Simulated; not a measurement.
# Sb on the Al site in Al₂O₃: how the atoms around it move

Sb on the Al site in Al₂O₃, a crystal with space group R3̄c: charge state +1, in a supercell of 80 atoms whose total spin moment was set to 1 μB. The atoms were relaxed with PBEsol.

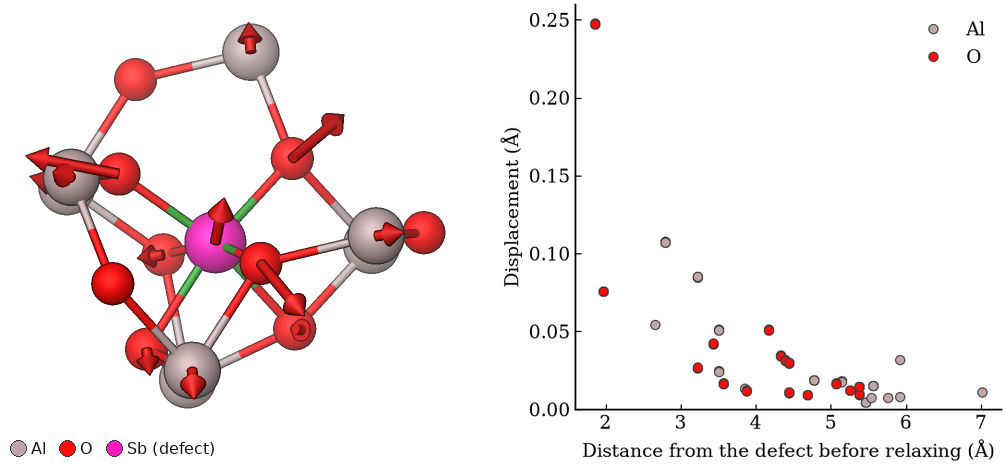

Left: the surroundings of the defect before relaxing, with arrows 6 times as long as the displacements. Right: how far each other atom moves.

The nearest neighbours of the Sb atom are six O. Their distance from it grows from 1.92 to 2.08 Å on average. Sb itself leaves the site's centre by 0.15 Å. The largest displacement of another atom is 0.25 Å; beyond 4.8 Å, half the shortest distance between a defect and its periodic image, no atom moves by more than 0.04 Å.

Cost of the run (relaxation of atoms, PBEsol, spin-polarised, Al31SbO48, 80 atoms, charge +1, k-mesh 1×1×1, cutoff 420 eV): 76 s of wall time on 4 threads of Arm Neoverse V2, shared host.
